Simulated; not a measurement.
# SnO$_{2}$: what the fields show

Input file:

```
crystal:
  lattice:
    - [1.6170930752, 0.9336291223, 4.800592584]
    - [-1.6170930752, 0.9336291223, 4.800592584]
    - [0.0, -1.8672582446, 4.800592584]
  atoms:
    - { symbol: Sn, position: [0.5, 0.5, 0.5] }
    - { symbol: O, position: [0.76283, 0.76283, 0.76283] }
    - { symbol: O, position: [0.23717, 0.23717, 0.23717] }
hamiltonian:
  xc: rpbe
  pseudopotentials: { kind: paw }
  dispersion: d3bj
kpoints:
  mp_grid: { grid: [10, 10, 10] }
scf:
  occupations: { method: fermi_dirac, width: 0.05 }
output:
  forces: true
  stress: true
  eigenvalues: true
  write_density: true
  write_potential: true
  elf: true
  volumetric_format: npy
relax:
  f_tol: 0.01
  max_steps: 40
  cell: { stress_tol: 0.05 }
```

Launched as:

```sh
dft run input.yaml --threads 2 --pin off --max-ram 5632MiB --backend cpu --events-out ev --progress --plain --runs-dir out
```

Below, planes, directions and counts refer to the conventional cell (a = 3.19 Å, b = 3.19 Å, c = 12.15 Å, α = 90.00°, β = 90.00°, γ = 120.00°).

The fields are those of the run's last geometry, not of the input's.

Space group R-3m; a structure from a database of computed crystals, not necessarily the ambient phase.

Theory: Kohn-Sham DFT of a periodic cell, RPBE with D3(BJ), built-in PAW.

Core electrons are frozen (PAW), and the valence fields are smoothed inside the atomic spheres.

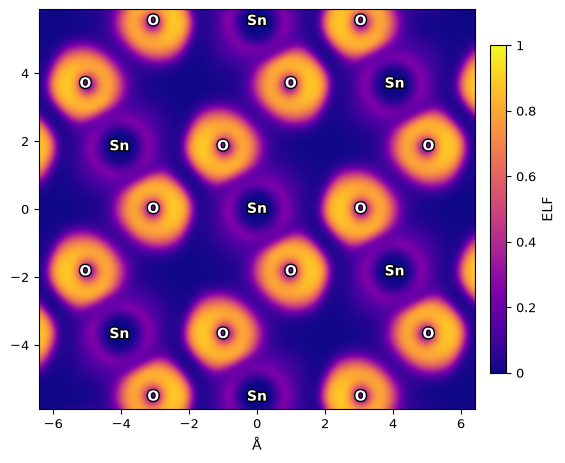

Figure 1. Electron localisation function on the (110) plane of the conventional cell.

**What does the map show?**

- The section cuts through Sn and O sites.
- Sn–O (2.10 Å): the ELF peaks at about 0.80 in the valence shell of O, 0.6 Å from its nucleus, and is about 0.25 at the midpoint; no shared electron pair shows on this line.
- The ELF also peaks beside O, away from the bonds: lone-pair regions.

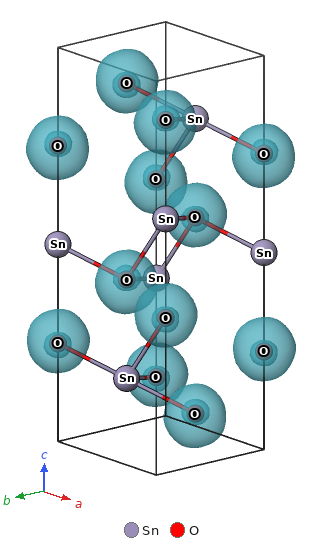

Figure 2. Isosurface of the ELF at 0.7 (cyan), seen at an oblique angle. Core shells and regions of very low density are left out. Sticks mark near contacts.

**Where are the electrons localised?**

At this value the surface marks out six regions wrapped around O (the valence shell of each), counted in one cell of 9 atoms. Any copies at cell faces, edges or corners count once.

**Does the calculation give a band gap?**

It is gapped, with a Kohn–Sham gap of 1.7 eV on the k-point mesh (the band edges may lie off the mesh, which would make the gap smaller).

The RPBE+D3(BJ) cell relaxation behind this (3 atoms in its input) needed 44 s (wall time) on 2 threads of Arm Neoverse V1, with a peak memory of 0.38 GiB. The host was shared with other jobs. The program was a development build.
